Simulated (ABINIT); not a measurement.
# Electron bands of HfO₂

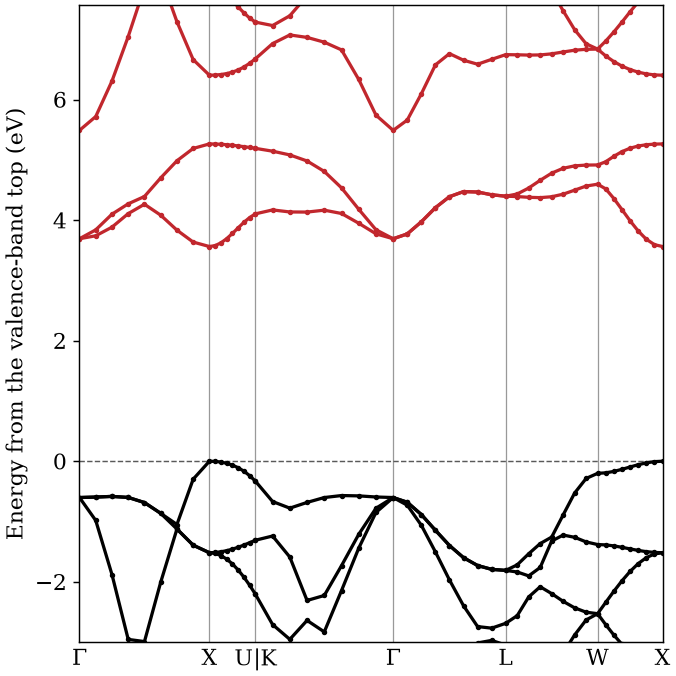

HfO₂ in the cubic space group Fm3̄m; a = 5.115 Å. The bands below were computed with LDA in ABINIT (a plane-wave cutoff of 980 eV). Dots are the computed points. Zero is the top of the valence band.

Both band edges lie at X on this path. The gap is 3.56 eV and direct on this path, to within 0.01 eV. LDA as a rule gives too small a gap, so the measured one is probably larger. No spin–orbit coupling is included, which for Hf changes the bands noticeably.

```
point  highest filled (eV)  lowest empty (eV)  difference (eV)
    Γ                −0.60               3.69             4.29
    X                 0.00               3.56             3.56
    U                −0.33               4.10             4.43
    K                −0.33               4.10             4.43
    L                −1.81               4.40             6.21
    W                −0.20               4.60             4.80
```

Wall times in the study that this comes from, which may hold more runs than are used here (ABINIT, LDA, HfO2, 3 atoms, cutoff 36 Ha), all on 1 thread of Arm Neoverse V1, shared host:

| run | k-mesh | wall time |
| --- | --- | --- |
| SCF | 8×8×8 | 52 s |
| bands | – | 40 s |

Each time is that of one step. Some steps read the files of earlier runs, which need not all be listed here.
